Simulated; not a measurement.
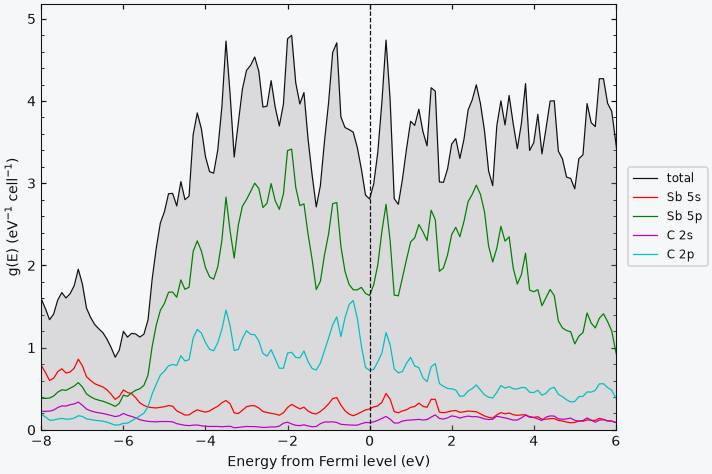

Density of states. Energies are counted from the Fermi level. The partial curves are projected on Löwdin-orthogonalised atomic shells.

System: Sb5C2, space group P2/m, 7 atoms in the cell.

Space group P2/m (No. 10). a = 5.576 Å, b = 3.379 Å, c = 9.817 Å, α = 90.00°, β = 103.68°, γ = 90.00°
| atom | site | symmetry | x | y | z |
| --- | --- | --- | --- | --- | --- |
| Sb | 2m | m | 0.6694 | 0.0000 | 0.3902 |
| Sb | 2m | m | 0.0209 | 0.0000 | 0.1850 |
| Sb | 1d | 2/m | 0.5000 | 0.0000 | 0.0000 |
| C | 2m | m | 0.4004 | 0.0000 | 0.2046 |

Method: DFT PBE, scalar-relativistic, plane waves, PAW, no spin polarisation, 8×12×4 k mesh.

### What is the density of states at the Fermi level?

It is a metal. The density of states at the Fermi level is about 3 per eV and cell (mean within 0.25 eV), or 0.43 per atom.

### What carries the states at the Fermi level?

By projected weight, the states within 0.3 eV of the Fermi level are Sb 5p (60 %) and C 2p (30 %).

The structure is an invented one, so it need not be a known or stable phase.

Run time: the PBE single point behind this (7 atoms in its input) took 4.2 min of wall time on one thread of Arm Neoverse V2, with a peak memory of 1.5 GiB. The command was `dft run input.yaml --threads 1 --pin off --max-ram 2560MiB --backend cpu --events-out ev --progress --plain --runs-dir out`. The host was shared with other jobs. The program was a development build.
